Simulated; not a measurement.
## Field-gradient calculation of TlPt

The run: field-gradient calculation of TlPt (P6/mmm, 6 atoms in the cell). Method and program: DFT, PBE, plane waves, PAW, no spin polarisation.

The structure derives from an entry of the Crystallography Open Database. Figures and captions count atoms from 1; the log counts them from 0 in places.

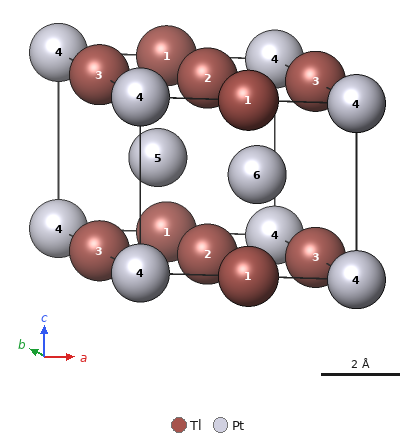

Fig. 1: The structure (spheres-only view of the cell of the calculation, seen slightly off an axis; atoms are numbered from 1 in the order of the input).

### Input
```yaml
crystal:
  lattice:
    - [5.6049989659, 0.0, 0.0]
    - [-2.8024994829, 4.8540714926, 0.0]
    - [0.0, 0.0, 4.639]
  atoms:
    - { symbol: Tl, position: [0.5, 0.0, 0.0] }
    - { symbol: Tl, position: [0.5, 0.5, 0.0] }
    - { symbol: Tl, position: [0.0, 0.5, 0.0] }
    - { symbol: Pt, position: [0.0, 0.0, 0.0] }
    - { symbol: Pt, position: [0.3333333333, 0.6666666667, 0.5] }
    - { symbol: Pt, position: [0.6666666667, 0.3333333333, 0.5] }
  symmetry: { detect: false }
kpoints:
  mp_grid: { grid: [7, 7, 7] }
scf:
  occupations: { method: fermi_dirac, width: 0.05 }
  lower_state_search: standard
hamiltonian:
  xc: pbe
  pseudopotentials: { kind: paw }
output:
  forces: true
  stress: true
  populations: true
  efg: { contact_densities: true }
```

Hardware: 1 thread of Arm Neoverse N1, 24 GiB of memory available, shared host.

Command:
```bash
dft run input.yaml --threads 1 --pin off --max-ram 3072MiB --backend cpu --events-out ev --progress --plain --runs-dir out
```

### The program's output
```
Pt, Tl: output.efg is read without spin–orbit coupling, which moves field gradients at and beside such atoms by some per cent and up to a factor of two; PAW files take it under magnetization.noncollinear and magnetization.spin_orbit
Engine: dft, aarch64-unknown-linux-gnu
Pseudopotentials: kind: paw
Pseudopotential: Tl, paw, valence charge 13, recommended cutoff 420 eV (normal), Tl.paw
Pseudopotential: Pt, paw, valence charge 18, recommended cutoff 420 eV (normal), Pt.paw
Functional definition: PBE
  parameter kappa = 0.804
  parameter beta = 0.06672455060314922
  exchange = pbe_x(kappa = kappa, mu = beta*pi^2/3)
  correlation = pbe_c(beta = beta)
Crystal: 6 atoms, lattice volume = 126.214 Å³
Basis set: ecut = 420 eV, 2451 PW (Γ), exchange–correlation on 80×80×64 points (8 copies of the dense FFT grid, shifted against one another)
Bands: 56, of which v1, the nominal top of the filled ones, is band 47 counted from 1 (46 counted from 0)
Symmetry: 1 space group operations
k-points: 172 of 343 (time reversal used)
Non-local potential: Tl, projectors of the file, l = 0: 2, l = 1: 2, l = 2: 2, l = 3: 1
Non-local potential: Pt, projectors of the file, l = 0: 3, l = 1: 2, l = 2: 2, l = 3: 1
PAW form: soft (Blöchl's): semilocal exchange-correlation on the pseudo side does not see the compensation charge
PAW one-centre angular grid: Tl, 590 points (default); XC on 64 Gauss nodes
PAW one-centre angular grid: Pt, 590 points (default); XC on 64 Gauss nodes
Initial density: superposition of atomic densities (neutral atoms: chi_scale 0, normalization atom), corrected by the library's trained network
Initial wavefunctions: pseudopotential atomic-orbital guess
Functional: x = pbe(κ = 0.804, μ = 0.2195149727645171), c = pbe(β = 0.06672455060314922)
SCF iter   1: F=—  HF=-71896.870285 eV  |F-HF|=—  |Δ(HF+E_count)|=         —  Δρ=4.32e-3  dr2=3.94e-2  ethr=1.77e-3  ⟨swp⟩=6.3  Hψ=35861  notcnv=0  defer=115
preconditioner: auto → LDOS  [metal: Δε(μ)=0.008 eV  Ē_g=11.291 eV  σ=0.050 eV  W_gap=0.04  n_scr=32 (ndim 8)  ℏωp=27.5 eV  f_vac=0.045  D(μ)=4.56/eV (n_scr^D=26)  β→1.0]
SCF iter   2: F=—  HF=-71896.866636 eV  |F-HF|=—  |Δ(HF+E_count)|=   3.65e-3  Δρ=1.60e-3  dr2=2.94e-3  ethr=4.24e-5  ⟨swp⟩=2.0  Hψ=18215  notcnv=0  defer=429
SCF iter   3: F=—  HF=-71896.866167 eV  |F-HF|=—  |Δ(HF+E_count)|=   4.69e-4  Δρ=9.31e-4  dr2=1.46e-3  ethr=3.16e-6  ⟨swp⟩=2.0  Hψ=16859  notcnv=0  defer=429
SCF iter   4: F=—  HF=-71896.865854 eV  |F-HF|=—  |Δ(HF+E_count)|=   3.13e-4  Δρ=1.33e-4  dr2=3.75e-5  ethr=1.57e-6  ⟨swp⟩=2.0  Hψ=15048  notcnv=0  defer=429
SCF iter   5: F=—  HF=-71896.865856 eV  |F-HF|=—  |Δ(HF+E_count)|=   1.89e-6  Δρ=3.07e-5  dr2=1.13e-6  ethr=4.03e-8  ⟨swp⟩=2.2  Hψ=12827  notcnv=0  defer=429
SCF iter   6: F=-71896.865856 eV  HF=-71896.865856 eV  |F-HF|=1.18e-8  |Δ(HF+E_count)|=   7.23e-8  Δρ=6.75e-6  dr2=6.10e-8  ethr=1.08e-10  ⟨swp⟩=10.9  Hψ=45723  notcnv=0
SCF 1 converged in 6 iterations: F = -71896.865856 eV  dr2 = 6.10e-8
  greatest PAW one-centre occupation: 1.000 electrons in one spin orbital (limit 2), on the Pt atom at site 5 (counted from 0), in its partial waves of l = 0
SCF converged after 6 iterations
Free energy (F): -71896.865856 eV
Harris-Foulkes:  -71896.865856 eV  (|F-HF|=1.18e-8)
Internal energy: -71896.830472 eV  (E = F + TS)
E sigma→0 (E₀):  -71896.848164 eV
Entropy (-TS):   -0.035384 eV (-5.897 meV/atom)
Fermi energy:    15.092613 eV
--- Per-component energies (eV) ---
  E_band       = -602.390171
  E_kinetic    = 2943.903585
  E_local      = -8858.585143  (includes V_loc(G=0)·N_el)
  E_nonlocal   = 1558.440108
  E_hartree    = 3399.967358
  E_xc         = -1475.446475
  E_vxc        = -1333.786571  (∫ρ·V_xc dr)
  E_paw        = -58873.508505  (= ΣΔE_a)
  E_vpaw       = -1712.314206  (= ΣTr[D̂ρ^β])
  E_aug_tail   = 0.000718  (compensation charges beyond the density's cutoff)
  E_ewald      = -10591.602117
  E_smearing   = -0.035384  (= −TS)
  E_closure    = -0.000000  (closes the sum)
  Σ components = -71896.865856   (vs F -71896.865856, Δ=0.00e0)
--- Forces (eV/Å), atoms counted from 1 ---
  atom   1  Tl    -0.00000395    -0.00000061     0.00000054
  atom   2  Tl     0.00000441     0.00000100     0.00000047
  atom   3  Tl    -0.00000449     0.00000552     0.00000047
  atom   4  Pt    -0.00000082     0.00000122     0.00000008
  atom   5  Pt     0.00000220    -0.00000263     0.00000008
  atom   6  Pt     0.00000022    -0.00000087     0.00000010
  max |Σ_I F_I| component: 3.63e-6 eV/Å
--- Stress (GPa, compression-positive) ---
       18.046210      -0.000001       0.000000
       -0.000001      18.046208       0.000000
        0.000000       0.000000       4.143984
  P = ⅓ Tr σ = 13.4121 GPa (134.121 kbar)
--- PAW observables at the nuclei: V_zz in 10²¹ V/m², potentials from the cell's mean, atoms counted from 1 ---
  atom   1  Tl V_zz =   +11.836189   η = 0.2595   by run symmetry: not_imposed
            electrostatic potential = -17140.459841 V   contact ρ = 15283225.893998 e/Å³
  atom   2  Tl V_zz =   +11.836174   η = 0.2594   by run symmetry: not_imposed
            electrostatic potential = -17140.459841 V   contact ρ = 15283225.894079 e/Å³
  atom   3  Tl V_zz =   +11.836184   η = 0.2595   by run symmetry: not_imposed
            electrostatic potential = -17140.459842 V   contact ρ = 15283225.893949 e/Å³
  atom   4  Pt V_zz =    -9.815462   η = 0.0000   by run symmetry: not_imposed
            electrostatic potential = -16122.016910 V   contact ρ = 12084394.723413 e/Å³
  atom   5  Pt V_zz =    +4.994867   η = 0.0000   by run symmetry: not_imposed
            electrostatic potential = -16121.889937 V   contact ρ = 12084372.501452 e/Å³
  atom   6  Pt V_zz =    +4.994858   η = 0.0000   by run symmetry: not_imposed
            electrostatic potential = -16121.889928 V   contact ρ = 12084372.501444 e/Å³
--- Band table (eV; the first three rows and the last of 172) ---
  k-point 0: bands = ["-82.3980", "-82.3965", "-82.2806", "-36.9113", "-36.9071", "-36.7656", "-36.7656", "-36.5904", "-36.5904", "-36.5617", "-36.5617", "-36.2034", "0.9530", "1.7828", "1.7828", "2.1984", "2.3556", "2.7748", "2.7748", "3.2432", "3.2432", "3.5447", "3.5447", "3.5969", "3.6197", "3.6197", "4.0960", "4.3584", "9.2138", "10.2944", "10.2944", "11.6042", "11.6042", "11.7795", "12.1838", "12.1838", "13.0432", "13.0432", "13.0600", "13.0600", "13.4852", "13.4970", "13.5863", "13.5863", "14.6423", "14.6423", "15.0566", "15.0566", "15.2196", "15.6210", "18.2186", "20.3525", "22.4306", "22.4857", "22.4857", "22.8196"]
  k-point 1: bands = ["-82.3980", "-82.3965", "-82.2806", "-36.9116", "-36.9070", "-36.7656", "-36.7656", "-36.5903", "-36.5903", "-36.5617", "-36.5617", "-36.2034", "0.9753", "1.7824", "1.7824", "2.1417", "2.3607", "2.7848", "2.7848", "3.2377", "3.2377", "3.5468", "3.5468", "3.5957", "3.6184", "3.6184", "4.2307", "4.3585", "9.4975", "10.1488", "10.1488", "11.5452", "11.8444", "11.8444", "12.1529", "12.1529", "12.4590", "12.9336", "12.9336", "13.0675", "13.0675", "13.5675", "13.5675", "13.6449", "14.7940", "14.7940", "15.0464", "15.1480", "15.1480", "16.1865", "19.0961", "19.3972", "20.6888", "20.6888", "21.7660", "23.2742"]
  k-point 2: bands = ["-82.3980", "-82.3965", "-82.2806", "-36.9122", "-36.9067", "-36.7656", "-36.7656", "-36.5901", "-36.5901", "-36.5618", "-36.5618", "-36.2035", "1.0244", "1.7815", "1.7815", "2.0212", "2.3714", "2.8065", "2.8065", "3.2253", "3.2253", "3.5530", "3.5530", "3.5931", "3.6161", "3.6161", "4.3585", "4.5964", "9.9251", "9.9251", "10.2623", "10.3276", "11.9999", "12.0128", "12.0128", "12.2415", "12.2415", "12.7850", "12.7850", "13.1261", "13.1261", "13.6230", "13.6230", "13.7340", "14.4380", "15.0032", "15.0032", "15.4882", "15.4882", "16.6131", "18.2378", "18.9246", "18.9246", "20.2913", "21.6829", "22.7074"]
  k-point 171: bands = ["-82.3976", "-82.3969", "-82.2806", "-36.9104", "-36.9082", "-36.7664", "-36.7659", "-36.5919", "-36.5834", "-36.5687", "-36.5601", "-36.2034", "1.5589", "2.0019", "2.3897", "2.4224", "2.7371", "2.8125", "2.8444", "3.0347", "3.0924", "3.1553", "3.2591", "3.3877", "3.5169", "3.5217", "3.7243", "4.9800", "6.6381", "9.1509", "11.0604", "11.5203", "11.6973", "11.8594", "12.0850", "12.2010", "12.2433", "12.4447", "12.9484", "13.2014", "13.2588", "13.2987", "13.5604", "13.8402", "14.0799", "14.8892", "15.2527", "16.3513", "16.8933", "18.7389", "19.2401", "19.3735", "20.6850", "21.1531", "21.3219", "21.8351"]
--- Löwdin populations: 6 sites ---
  site symbol       q [e]
     0     Tl     13.1615
     1     Tl     13.1615
     2     Tl     13.1615
     3     Pt     17.7661
     4     Pt     17.7377
     5     Pt     17.7377
  spilling = 0.002946 (of n_electrons = 93.000000)
```

### Key numbers

- outcome: converged
- space group (tolerance 0.01 Å): P6/mmm (191)
- electrons treated: 93
- free energy: −71896.8659 eV
- Fermi energy: 15.093 eV
- pressure: 13.41 GPa
- field gradient V_zz (10²¹ V/m²): Tl 11.84, Tl 11.84, Tl 11.84, Pt −9.82, Pt 4.99, Pt 4.99
- largest force (length of the vector): under 0.001 eV/Å
- wall time: 3.9 min
- peak memory: 0.97 GiB

### Remarks

Settings chosen away from the usual ones: crystal.symmetry = {"detect": false}, scf.lower_state_search = "standard". The program warns: the field gradients leave out spin–orbit coupling. Spin–orbit coupling is left out, which matters for Pt and Tl.
